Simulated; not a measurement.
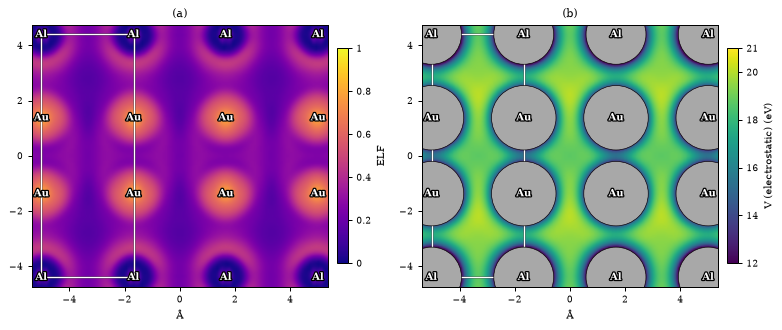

The picture shows: AlAu₂. (a) ELF; (b) electrostatic potential energy of an electron on the (010) plane of the conventional cell. Grey discs cover the atomic cores in the potential map.

Space group I4/mmm; a structure from a database of computed crystals, not necessarily the ambient phase; started from the AlAu2 prototype, which need not be the ambient phase; computed pressure about 3 GPa in this cell.

These are results of DFT PBE, spin-orbit coupling, plane waves, PAW, not measurements.

In a PAW calculation such maps are meaningful between the atoms, not at the nuclei.

What does the map show?

Answer. The plane passes through Al and Au nuclei. Au–Au (2.75 Å): the ELF is about 0.25 at the midpoint (no localised pair shows between them). Al–Au (3.02 Å): the ELF is about 0.35 at the midpoint: no shared electron pair shows on this line. The features right at Au lie inside the PAW spheres, where the map follows smoothed inner orbitals and isn't to be read closely. Outside the cores the potential energy rises away from the atoms and is highest about 1.9 Å from the nearest atoms; its zero is arbitrary.

Metal or insulator at this level of theory?

Answer. It is gapless in this calculation (a metal or semimetal).

Timing: the PBE single point with spin-orbit coupling behind this (3 atoms in its input) needed 68 s on 4 threads of Intel Xeon Platinum 8259CL (Skylake/Cascade Lake), with a peak memory of 1.4 GiB. Command: `dft run input.yaml --threads 4 --pin off --max-ram 9216MiB --backend cpu --events-out ev --progress --plain --runs-dir out`. The host was shared, so the time is rough. The program was a development build.
